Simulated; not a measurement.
# AlN (P6_3mc): Mg_Al, q = +1, part 2 of 2

How does the lattice of AlN (P6_3mc) respond to Mg_Al at charge +1, and which states lie at the filling edge? The model is a cell of 72 host atoms with 1 Al taken out and 1 Mg put in.

Plane-wave PAW DFT, r2SCAN and HSE06; relaxation and single points of a defect supercell at fixed charge in a uniform background.

So far: Starting point; Relaxing the atoms, r2SCAN.

## 2. Relaxing the atoms, r2SCAN (continued)

Level of this step: plane-wave PAW DFT, r2SCAN; relaxation of all atoms of a supercell at fixed charge in a uniform background; PAW set soft_1.

Step by step:

```csv
step,energy less that of the first step (eV),largest force component (eV/Å)
1,0.0000,3.2051
2,-1.8052,1.6133
3,-2.4747,0.8463
4,-2.5951,0.3539
5,-2.5923,0.2924
6,-2.6114,0.0340
7,-2.6117,0.0079
```

Relaxation step 5 was tried and not accepted.

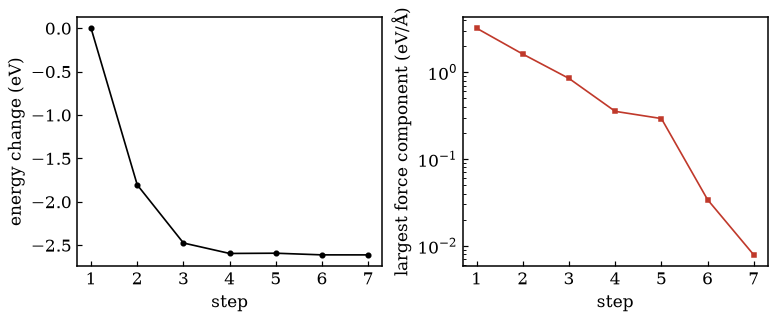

Energy and largest force along the relaxation.

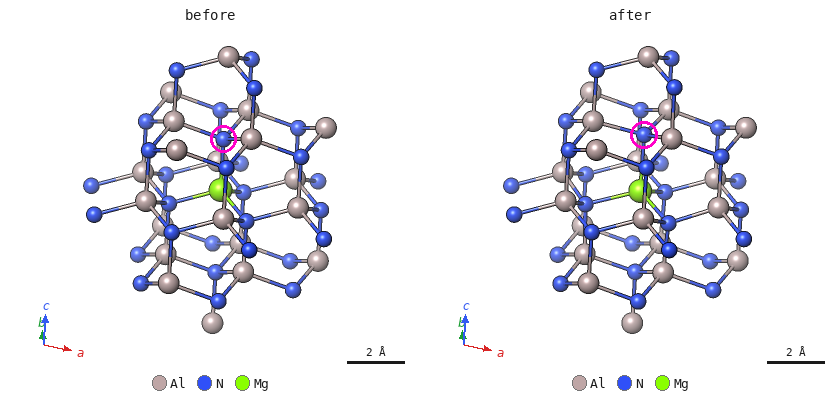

Before and after: the atoms that start within 5 Å of the centre. N40, which moves most, is ringed if it is among them.

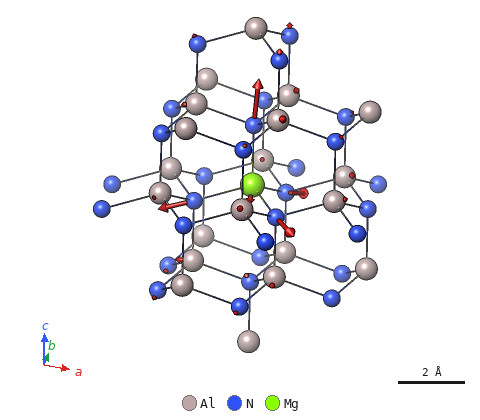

Displacements in the relaxation from the typed sites near the centre, exaggerated, the mean shift taken out; the longest in the cell stands for 0.16 Å.

The atoms that moved most (Å, from the sites as typed, ahead of the random displacement, the mean shift of all atoms taken out):

```csv
atom,dx,dy,dz,length
N40,0.015,0.002,0.163,0.164
N35,0.125,-0.069,-0.031,0.146
N43,-0.004,0.132,-0.029,0.135
N11,-0.103,-0.053,-0.035,0.121
Mg34,-0.003,-0.004,-0.042,0.043
Al9,-0.028,-0.016,0.001,0.032
Al37,0.026,-0.016,0.010,0.032
N47,-0.003,0.003,0.026,0.027
```

The largest force component ends at 0.0079 eV/Å, within the tolerance of 0.02 eV/Å. The energy fell by 2.61 eV, counted from the randomly displaced start.

Neighbours of Mg34 at the end:

```csv
atom,distance (Å)
N11,1.992
N43,2.014
N35,2.021
N40,2.105
N36,3.020
Al41,3.045
Al9,3.050
Al33,3.053
Al2,3.105
Al10,3.107
Al13,3.111
```

## 3. Relaxing the atoms, HSE06

A change of functional changes the forces, most of all where a carrier localises, so the structure is relaxed again under HSE06.

qp1.hrelax/input.yaml

```yaml
crystal:
  checkpoint: "../qp1.relax.run"
  host: checkpoint
total_charge: 1
basis:
  ecutwfc: 420
  xc_grid: 2
hamiltonian:
  xc: hse06
  pseudopotentials: { kind: paw, paw: { folder: soft_1 } }
kpoints:
  mp_grid: { grid: [1, 1, 1], shift: [0.25, 0.25, 0.25] }
scf:
  occupations: { method: fixed }
  max_iter: 80
output:
  forces: true
  charged_corrections:
    epsilon: [4.49, 4.49, 4.72]
    static_epsilon: [8.15, 8.15, 9.65]
    defect_position: [0.444444, 0.555556, 0.499602]
relax:
  f_tol: 0.03
  max_steps: 40
  escape_saddle: false
checkpoint:
  write: "../qp1.hrelax.run"
  compress: false
  write_wavefunctions: true
  write_every: 100000
```

Command:

```sh
$ dft run input.yaml --threads 8 --pin off --max-ram 18841MiB --backend cpu --events-out ev --progress --plain --runs-dir out
```

Numbers of over 12 decimals in the logs are rounded to 6 here.

What it wrote:

```text
[...]
Warning: kpoints.mp_grid.shift: disabling space-group detection — at a shift other than 0 and half a step a hybrid functional's run that is held to the crystal's symmetry can end above its lowest state, and by default nothing tells of it, so the full k-mesh [...]
crystal.checkpoint: the structure is that of <dir>, a `relax` run, at its step 7: its result, under r2scan at a charge of 1 e; 72 atoms read, 0 with a starting moment; this deck's functional is hse06; no density is read with it (checkpoint.read); [...]
exact exchange: scf.exx.singularity resolves to wigner_seitz, which cuts the screened interaction at the faces of the exchange supercell's Wigner-Seitz cell, so that each pair interacts once, at the shortest of its separations (the periodic images that this [...]
[...]
davidson cushion auto → on  (no smearing: the cushion is to keep the highest requested band from converging to the state above it; pin scf.eigensolver.cushion to override)
Crystal: 72 atoms, lattice volume = 748.907 Å³
Basis set: ecut = 420 eV, 14685 PW (Γ), exchange–correlation on 128×128×144 points (8 copies of the dense FFT grid, shifted against one another)
Bands: 219, of which v1, the nominal top of the filled ones, is band 147 counted from 1 (146 counted from 0)
Symmetry: 1 space group operations
k-points: 1
[...]
SCF iter   1: F=—  HF=-34716.797832 eV  |F-HF|=—  |Δ(HF+E_count)|=         —  Δρ=1.40e-1  dr2=1.80e2  ethr=1.00e-1  ⟨swp⟩=5.0  Hψ=838  notcnv=0
[...]
SCF iter  29: F=-34663.669954 eV  HF=-34663.669954 eV  |F-HF|=1.38e-8  |Δ(HF+E_count)|=   2.30e-8  Δρ=1.22e-6  dr2=1.58e-8  ethr=5.48e-12 (applied; sched 5.38e-12)  ⟨swp⟩=5.0  Hψ=1102  notcnv=0  defer=39
SCF 1 converged in 29 iterations: F = -34663.669954 eV  dr2 = 1.58e-8
[...]
Exchange kernel: α = 0.2500, screened, ω = 0.2079 Å⁻¹, Wigner–Seitz truncation, v(0) = 858.6100 eV·Å³, q-mesh 1×1×1, nearest image of the exchange supercell L = 9.32 Å, pair-density grid 45×45×48, without the augmentation charges, whose exchange is taken in [...]
Frozen-core exchange: fock
[...]
SCF iter  16: F=-34679.120342 eV  HF=-34679.120349 eV  |F-HF|=6.81e-6  |Δ(HF+E_count)|=   5.70e-6  Δρ=2.29e-5  dr2=4.52e-6  ethr=1.60e-8  ⟨swp⟩=4.0  Hψ=538  notcnv=0
SCF 2 stopped early in 16 iterations: F = -34679.120342 eV  dr2 = 4.52e-6
  Residual-converged pass: ⟨swp⟩=4.0  Hψ=559  notcnv=0  max |occ|·‖R‖ = 5.0e-6 eV (tolerance 6.7e-6 eV)  dr2=4.54e-6  dr2_onsite=9.67e-8  max |Δocc| = 0.0e0
hybrid outer 1: dexx = +1.105e-1 eV, tail = 6.14e-5 eV
SCF iter   1: F=—  HF=-34679.119751 eV  |F-HF|=—  |Δ(HF+E_count)|=         —  Δρ=2.36e-5  dr2=6.19e-6  ethr=1.04e-7  ⟨swp⟩=4.0  Hψ=499  notcnv=0
[...]
SCF iter   5: F=-34679.119751 eV  HF=-34679.119751 eV  |F-HF|=3.92e-8  |Δ(HF+E_count)|=   1.17e-8  Δρ=3.84e-6  dr2=8.31e-8  ethr=3.31e-10  ⟨swp⟩=4.0  Hψ=496  notcnv=0  defer=2
SCF 3 converged in 5 iterations: F = -34679.119751 eV  dr2 = 8.31e-8
[...]
hybrid outer 2: dexx = +1.811e-6 eV, tail = 1.78e-7 eV, Δε = 1.41e-3 eV (about 1.10e-4 eV left of the loop's levels), ΔF = 1.80e-3 eV/Å (tail 6.10e-4)
WARN: the filled states extend beyond the cell (their overlap across the Brillouin zone is 0.143, against 0 in a metal and nearly 1 for localised states). With one k-point a hybrid's gap, moments and forces can then be wrong. [...]
relax step   1: F+E_penalty+E_count = -34679.11975150 eV  Δ(F+E_penalty+E_count) = +0.000e0 eV  max|allowed force component| = 1.989e-1 eV/Å  Δτ_max = 0.0000 Å  (50 SCF iters, accepted)
[...]
relax step   2: F+E_penalty+E_count = -34679.12554592 eV  Δ(F+E_penalty+E_count) = -5.794e-3 eV  max|allowed force component| = 1.368e-1 eV/Å  Δτ_max = 0.0061 Å  (15 SCF iters, dr2 threshold 2.47e-6 eV, accepted)
relax step   3: F+E_penalty+E_count = -34679.13086089 eV  Δ(F+E_penalty+E_count) = -5.315e-3 eV  max|allowed force component| = 4.409e-2 eV/Å  Δτ_max = 0.0204 Å  (22 SCF iters, dr2 threshold 1.17e-6 eV, accepted)
[...]
relax step   4: F+E_penalty+E_count = -34679.13146766 eV  Δ(F+E_penalty+E_count) = -6.068e-4 eV  max|allowed force component| = 1.986e-2 eV/Å  Δτ_max = 0.0069 Å  (16 SCF iters, accepted)
hybrid SCF converged: 2 outer / 16 inner (+0 warm-up), last move |dexx| = 2.78e-7 eV, tail = 5.86e-8 eV
Stability not checked: this state was not tested for a lower state beside it, because the functional holds exact exchange (a hybrid, or Hartree-Fock), whose exchange loop this test does not read (fock_operator; see scf.lower_state_search)
Free energy (F): -34679.131468 eV
[...]
Internal energy: -34679.131468 eV  (E = F + TS)
E sigma→0 (E₀):  -34679.131468 eV
Fermi energy:    6.051888 eV
[...]
--- Forces (eV/Å), atoms counted from 1 ---
  atom   1  Al     0.00172175    -0.00165785    -0.00092202
  atom   2  Al     0.01105211     0.00286113     0.00383531
  [... 6 atoms left out ...]
  atom   9  Al     0.00339321     0.00140717    -0.00494546
  [... 1 atom left out ...]
  atom  11  N      0.00214955     0.00253595     0.01986476
  [... 1 atom left out ...]
  atom  13  Al     0.00265043     0.00289147    -0.01161978
  [... 19 atoms left out ...]
  atom  33  Al     0.00957085    -0.00376206     0.01670654
  atom  34  Mg     0.00137694     0.00128738    -0.01056917
  atom  35  N     -0.01336455     0.00637629     0.01159389
  atom  36  N     -0.00278988     0.00010036    -0.00875751
  [... 3 atoms left out ...]
  atom  40  N     -0.01370563     0.00063330    -0.00307501
  atom  41  Al    -0.00030782     0.00739420     0.00740605
  [... 1 atom left out ...]
  atom  43  N     -0.00150558    -0.00492019     0.01031036
  [... 29 atoms left out ...]
  max |Σ_I F_I| component: 5.95e-4 eV/Å
[...]
--- Band table (eV) ---
[...]
guard bands above this table: 20 of the run's 219 bands. The solve was not asked for them (output.publish_guard_bands: true or output.eigenvalues: true publishes all)
--- Relaxed structure (4 steps of the walk, 4 accepted, 0 SCFs on fresh bases) ---
  F+E_penalty+E_count = -34679.13146766 eV   max|allowed force component| = 1.986e-2 eV/Å
  atoms:
    - { symbol: Al, position: [0.221468, 0.111243, 0.250012] }
    - { symbol: Al, position: [0.109657, 0.222205, 0.499336] }
    [... 6 atoms left out ...]
    - { symbol: Al, position: [0.217673, 0.442629, 0.250018] }
    [... 1 atom left out ...]
    - { symbol: N, position: [0.206916, 0.437739, 0.437551] }
    [... 1 atom left out ...]
    - { symbol: Al, position: [0.217459, 0.442290, 0.749633] }
    [... 19 atoms left out ...]
    - { symbol: Al, position: [0.555380, 0.442558, 0.248381] }
    - { symbol: Mg, position: [0.443196, 0.555263, 0.492850] }
    - { symbol: N, position: [0.564913, 0.435860, 0.438448] }
    - { symbol: N, position: [0.443427, 0.554537, 0.193314] }
    [... 3 atoms left out ...]
    - { symbol: N, position: [0.446475, 0.556027, 0.708874] }
    - { symbol: Al, position: [0.555502, 0.779000, 0.249188] }
    [... 1 atom left out ...]
    - { symbol: N, position: [0.563351, 0.794830, 0.438613] }
    [... 29 atoms left out ...]
```

Elapsed: 7.7 min, on 8 threads of Arm Neoverse V1, shared host; peak memory 2.1 GiB; 59 min of CPU time.

Relaxation path:

```csv
step,energy less that of the first step (eV),largest force component (eV/Å)
1,0.0000,0.1989
2,-0.0058,0.1368
3,-0.0111,0.0441
4,-0.0117,0.0199
```

The atoms that moved most (Å):

```csv
atom,dx,dy,dz,length
Mg34,-0.005,-0.001,-0.030,0.030
N40,0.004,-0.001,0.016,0.016
Al37,0.014,-0.007,0.001,0.016
Al45,0.001,0.015,-0.003,0.015
Al13,-0.012,-0.007,-0.002,0.014
N35,0.005,-0.003,0.007,0.009
Al26,-0.002,-0.007,0.003,0.008
N36,0.000,0.000,0.008,0.008
```

The largest force component ends at 0.0199 eV/Å, within the tolerance of 0.03 eV/Å. The energy fell by 0.01 eV.

Neighbours of Mg34 at the end:

```csv
atom,distance (Å)
N11,1.985
N43,2.008
N35,2.020
N40,2.151
N36,2.982
Al41,3.024
Al9,3.026
Al33,3.036
```

## 4. Single point on the relaxed structure

This run also reports how far each state near the gap is spread.

qp1.hyb/input.yaml

```yaml
crystal:
  checkpoint: "../qp1.hrelax.run"
  host: checkpoint
total_charge: 1
basis:
  ecutwfc: 420
  xc_grid: 2
hamiltonian:
  xc: hse06
  pseudopotentials: { kind: paw, paw: { folder: soft_1 } }
kpoints:
  mp_grid: { grid: [1, 1, 1], shift: [0.25, 0.25, 0.25] }
scf:
  occupations: { method: fixed }
  max_iter: 80
output:
  forces: true
  charged_corrections:
    epsilon: [4.49, 4.49, 4.72]
    static_epsilon: [8.15, 8.15, 9.65]
    defect_position: [0.444444, 0.555556, 0.499602]
  eigenvalues: true
  eigenstates: { localisation: true }
  populations: true
checkpoint:
  read: "../qp1.hrelax.run"
  write: "../qp1.hyb.run"
  compress: false
  write_wavefunctions: false
  write_every: 100000
```

What it wrote:

```text
[...]
Crystal: 72 atoms, lattice volume = 748.907 Å³
Basis set: ecut = 420 eV, 14685 PW (Γ), exchange–correlation on 128×128×144 points (8 copies of the dense FFT grid, shifted against one another)
Bands: 219, of which v1, the nominal top of the filled ones, is band 147 counted from 1 (146 counted from 0)
Symmetry: 1 space group operations
k-points: 1
[...]
Stability of the state it starts from, as read at its close in the unpolarized treatment: not read, because the functional holds exact exchange (a hybrid, or Hartree-Fock), whose exchange loop this test does not read (fock_operator)
[...]
Frozen-core exchange: fock
[...]
SCF iter   3: F=-34679.131468 eV  HF=-34679.131468 eV  |F-HF|=7.34e-9  |Δ(HF+E_count)|=   7.12e-8  Δρ=1.11e-6  dr2=1.77e-8  ethr=2.61e-11  ⟨swp⟩=4.0  Hψ=589  notcnv=0
SCF 1 converged in 3 iterations: F = -34679.131468 eV  dr2 = 1.77e-8
[...]
atom  36  N     -0.00280757     0.00010961    -0.00870837
  [... 3 atoms left out ...]
  atom  40  N     -0.01373056     0.00061266    -0.00304620
  atom  41  Al    -0.00032066     0.00739497     0.00744653
  [... 1 atom left out ...]
  atom  43  N     -0.00148771    -0.00493513     0.01036115
  [... 29 atoms left out ...]
  max |Σ_I F_I| component: 6.44e-5 eV/Å
[...]
F Makov-Payne    = n/a  (the rows are of the electrons' constant alone; dft place-levels tells what screens the charge)
[...]
--- Band table (eV) ---
[...]
--- Löwdin populations: 72 sites ---
  site symbol       q [e]
     0     Al      1.8772
     1     Al      1.8972
  [... 6 atoms left out ...]
     8     Al      1.9047
  [... 1 atom left out ...]
    10      N      6.1618
  [... 1 atom left out ...]
    12     Al      1.8993
  [... 19 atoms left out ...]
    32     Al      1.9047
    33     Mg      8.3708
    34      N      6.0764
    35      N      6.0245
  [... 3 atoms left out ...]
    39      N      5.9598
    40     Al      1.9054
  [... 1 atom left out ...]
    42      N      6.1118
  [... 29 atoms left out ...]
  spilling = 0.008145 (of n_electrons = 294.000000)
[key lines of the parts left out:]
Free energy (F): -34679.131468 eV
Fermi energy:    6.051882 eV
```

It took 1.7 min on 8 threads; peak memory 2.1 GiB.

The column dr2 measures how far the density is from self-consistency, as an energy; F and HF (Harris–Foulkes) agree once it is small.

From eigenstates.tsv, first k-point; energies on the run's zero. The participation number counts the atoms that a state is spread over, of 72; bands count from 0.

```csv
spin,band,energy (eV),occupation,participation,largest share on,share
both,141,5.627,2.00,41.5,N35,0.05
both,142,5.715,2.00,28.4,N43,0.09
both,143,5.747,2.00,36.0,N11,0.07
both,144,5.865,2.00,38.3,N19,0.05
both,145,5.961,2.00,37.2,N51,0.05
both,146,6.052,2.00,13.5,N11,0.17
both,147,6.405,0.00,15.8,N40,0.18
both,148,12.931,0.00,68.4,Al37,0.02
both,149,12.960,0.00,67.3,Al53,0.02
both,150,13.135,0.00,68.4,N72,0.02
both,151,13.207,0.00,64.3,Al22,0.03
```

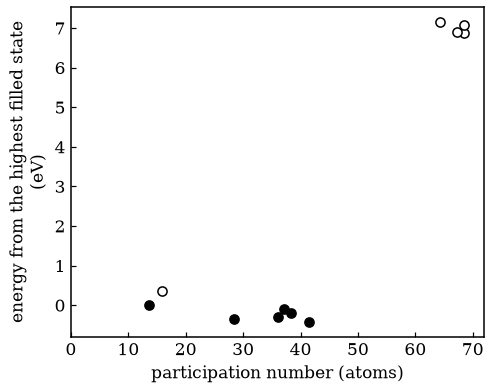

States next to the filling edge at the first k-point: energy against spread. Filled marks are occupied, open marks empty.

Under HSE06 at one point at (¼, ¼, ¼), the highest filled state is spread over 14 of 72 atoms, and the lowest empty one, 0.35 eV above it, is spread over 16 of 72 atoms.

Löwdin populations of the atoms near the centre, and their excess over far atoms of the same element, which can also hold differences between inequivalent host sites (the log counts sites from 0):

```csv
atom,distance from the centre (Å),electrons,excess
Mg34,0.07,8.371,-
N11,2.01,6.162,0.132
N43,2.02,6.112,0.082
N35,2.03,6.076,0.047
N40,2.08,5.960,-0.070
N36,3.05,6.024,-0.005
Al41,3.08,1.905,0.030
Al33,3.09,1.905,0.029
```

## 5. Summary of results

```json
{
  "charge": "+1",
  "total moment": "none, the run has no spin polarisation",
  "energy over the lowest state of this charge, uncorrected": "0.62 eV",
  "energy gained in the first finished relaxation of this state as set up": "2.61 eV, from the randomly displaced start",
  "largest displacement from the ideal sites (HSE06)": "0.18 Å, counted against the far atoms",
  "neighbours of Mg34 (HSE06)": "N 1.98, N 2.01, N 2.02, N 2.15, N 2.98, Al 3.02, Al 3.03, Al 3.04 Å",
  "move of Mg34 off its site": "0.07 Å",
  "highest filled state at the first k-point": "spread over 14 of 72 atoms",
  "lowest empty state at the first k-point": "0.35 eV above it, spread over 16 of 72 atoms"
}
```

What this shows: At charge +1 the cell relaxes by 2.61 eV from its start (a figure that depends in part on that start) in its first finished relaxation; after the last one (HSE06) atoms stand up to 0.18 Å from the ideal sites; at the first k-point the highest filled state is spread over 14 of 72 atoms and the lowest empty one lies 0.35 eV above it. Another run of this charge, with another spin or start, lies 0.62 eV lower under HSE06 at one point at (¼, ¼, ¼), so this is not the ground state. The energy fell by 2.612 eV from the randomly displaced start; against the sites as typed, N40 ends farthest off, by 0.16 Å, once the mean shift is taken out. Under HSE06, first to last step the energy falls by 0.012 eV; the largest move, 0.030 Å, is that of Mg34. What this leaves open: one k-point off the zone centre stands for the whole zone.

[Logs are printed without paths, hosts, clocks, repeated set-up lines and the standing remarks that a program may print on its own settings, such as how far it seeks lower states.]

[Hosts, paths, dates, database ids (printed as entryN), source tags and the programs' standing remarks are cut or masked in the printed files.]

[A defect's name tells the site on which it was built; relaxed atoms can leave that site.]

[For some hosts the program warned that the k-mesh of the response run may be too coarse for force constants and the static dielectric constant; such warnings are not shown here.]
